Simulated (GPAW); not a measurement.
# Si with and without local fields

Si (space group Fd3̄m, No. 227), a = 5.427 Å. The response was computed with PBE in GPAW, in the random-phase approximation with local fields, on a mesh of 11 × 11 × 11 k-points, with Lorentzian lines of 0.30 eV full width, widened afterwards by a Gaussian of 0.44 eV to dampen the ripples of the k-mesh.

An outer field makes the electrons answer unevenly within the cell, and that unevenness acts back on them. Leaving it out gives the dashed curve.

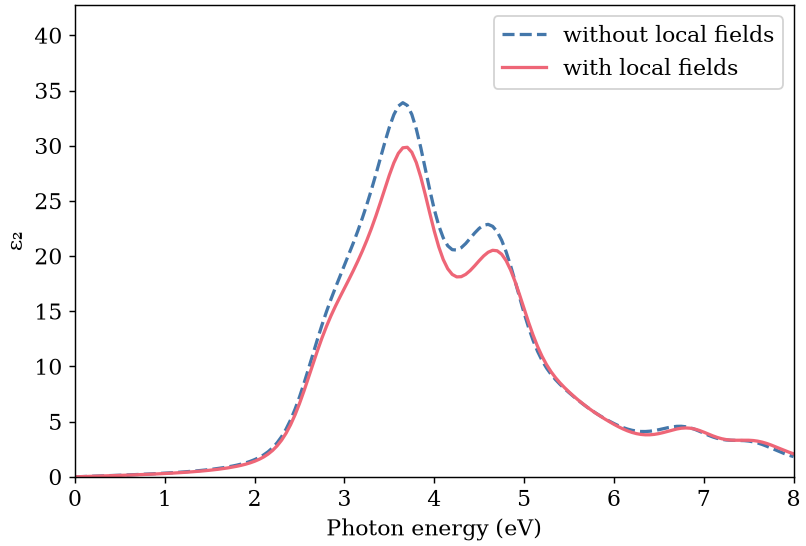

Local fields take the electrons' dielectric constant ε∞ from 13.57 to 12.54, a change of −7.6 %. Over the range shown they shrink the area under ε₂ by 8 %. The tallest peak of ε₂ stays near 3.7 eV while its height goes from 33.9 to 29.9.

Small bumps, above all near the onset, can be left over from the k-mesh. Excitons are missing, so measured absorption is stronger near its onset. The smallest gap of all, 0.57 eV on the mesh, is indirect; the weak absorption that sets in there needs phonons and is missing here. PBE as a rule gives too small gaps, so direct absorption probably starts at a higher energy in the real crystal.

The crystal structure behind this run, an ordinary form of Si, was measured under non-ambient conditions.

Wall times in the study that this comes from, which may hold more runs than are used here (GPAW, PBE, Si, 2 atoms, cutoff 500 eV), all on 1 thread of Intel Xeon Platinum 8488C (Sapphire Rapids), shared host:

| run | k-mesh | local-field cutoff | wall time |
| --- | --- | --- | --- |
| SCF | 7×7×7 | – | 3.1 s |
| states at fixed density | 11×11×11 | – | 16 s |
| dielectric function | 11×11×11 | 50 eV | 3.1 s |

Each time is that of one step. Some steps read the files of earlier runs, which need not all be listed here.
